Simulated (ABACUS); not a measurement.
**Energy of ZrB along an even scaling of the cell**

System: ZrB (Fm-3m, 2 atoms in the cell).
Method: Kohn-Sham DFT of a periodic cell, PBE, PseudoDojo NC SR 0.4.1 PBE standard, no spin polarisation (ABACUS 3.10.1).

The 7 runs differ only in the geometry, by an even scaling of the cell at fixed fractional positions. The structure derives from an entry of the Crystallography Open Database.

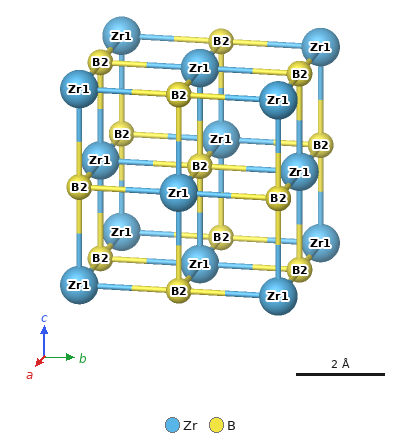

Figure 1. The structure of run 4 (ball-and-stick view of the cell 4 times as large as that of the calculation, set on its symmetry axes, seen slightly off an axis; atoms are numbered from 1 in the order of the input).

## Input file of run 4
```
INPUT_PARAMETERS
suffix              ZrB
calculation         scf
basis_type          lcao
pseudo_dir          ./
orbital_dir         ./
symmetry            1
dft_functional      pbe
ecutwfc             100
pseudo_rcut         10
nspin               1
nbands              12
ks_solver           genelpa
smearing_method     fd
smearing_sigma      0.00367493
scf_thr             1e-07
scf_nmax            100
mixing_type         broyden
mixing_beta         0.7
cal_force           1
cal_stress          1
out_mul             1
```

## File STRU of run 4
```
ATOMIC_SPECIES
Zr 91.2240 Zr.upf
B 10.8100 B.upf

NUMERICAL_ORBITAL
Zr_confined-atom_8au_3s2p2d1f.orb
B_confined-atom_7au_2s2p1d.orb

LATTICE_CONSTANT
1.8897261246

LATTICE_VECTORS
0.0000000000 2.3250000000 2.3250000000
2.3250000000 0.0000000000 2.3250000000
2.3250000000 2.3250000000 0.0000000000

ATOMIC_POSITIONS
Direct

Zr
0.0
1
0.0000000000 0.0000000000 0.0000000000 1 1 1

B
0.0
1
0.5000000000 0.5000000000 0.5000000000 1 1 1
```

## File KPT of run 4
```
K_POINTS
0
Gamma
10 10 10 0 0 0
```

Command:
```bash
OMP_NUM_THREADS=1 mpirun -np 4 abacus > log
```

Run 6 differs from it as follows:
```diff
-0.0000000000 2.3250000000 2.3250000000
-2.3250000000 0.0000000000 2.3250000000
-2.3250000000 2.3250000000 0.0000000000
+0.0000000000 2.3555956139 2.3555956139
+2.3555956139 0.0000000000 2.3555956139
+2.3555956139 2.3555956139 0.0000000000
```

## Results, with one run withheld

```tsv
run	volume per atom (Å³)	free energy per atom, from the lowest run given (meV)	pressure (GPa)
1	11.814	340.70	54.92
2	12.065	260.12	47.89
3	12.317	190.12	41.41
4	12.568	129.88	35.46
5	12.819	78.60	30.00
6	13.071	?	?
7	13.322	0.00	20.37
```

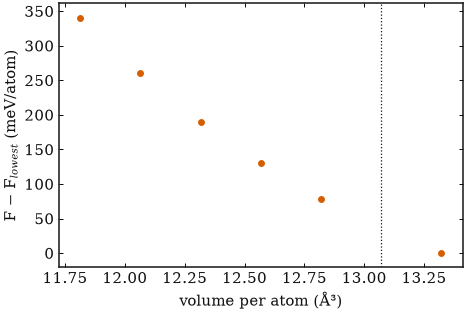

Figure 2. Free energy per atom of the runs given; the dotted line marks run 6.

What should run 6 give?

A cubic polynomial in V^(−2/3) (the Birch–Murnaghan form), fitted to the 6 runs given, misses them by at most 0.08 meV per atom. With x = V^(−2/3) − 0.18598 Å⁻², it reads F = 152.71 + 23712 x + 5.8033e+05 x² − 6.5344e+05 x³ (meV per atom). At run 6 it gives 35.45 meV per atom, and the run itself gives 35.54. The slope of the fit gives a pressure −dF/dV of 24.97 GPa there, and the run prints 24.98 GPa. The fit has no minimum inside this range.

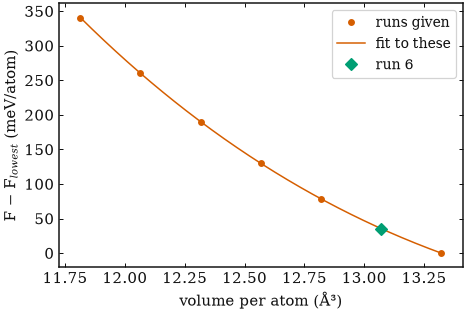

Figure 3. The fit and the withheld run.

## Some lines of the output (run 6)
```
[...]
                             Volume (A^3) = 26.1416
 E_Fermi        1.0152138596         13.8126931791
 E_Fermi        1.0382209487         14.1257206850
 E_Fermi        1.0322319256         14.0442358462
 E_Fermi        1.0311757603         14.0298659800
 E_Fermi        1.0313164668         14.0317803895
 E_Fermi        1.0313837270         14.0326955113
 E_Fermi        1.0313853061         14.0327169963
 E_KS(sigma->0) -107.1577320942      -1457.9557412388
 E_Fermi        1.0313852743         14.0327165641
 final etot is -1457.9605237 eV
 EFERMI = 14.032716564 eV
 TOTAL-PRESSURE: 249.811709 KBAR
 !FINAL_ETOT_IS -1457.9605237279388348 eV
```

Notes: Points of doubt noted for this run: home made orbitals.

Wall time of the runs with 2 atoms in the input: PBE single point, 7.5 s; PBE equation of state (6 runs), 6.5 to 10 s each. They ran on 4 MPI ranks of AMD EPYC 7B13 (Zen 3). Each time covers all that its run computed. The hosts were shared, so the times are rough.
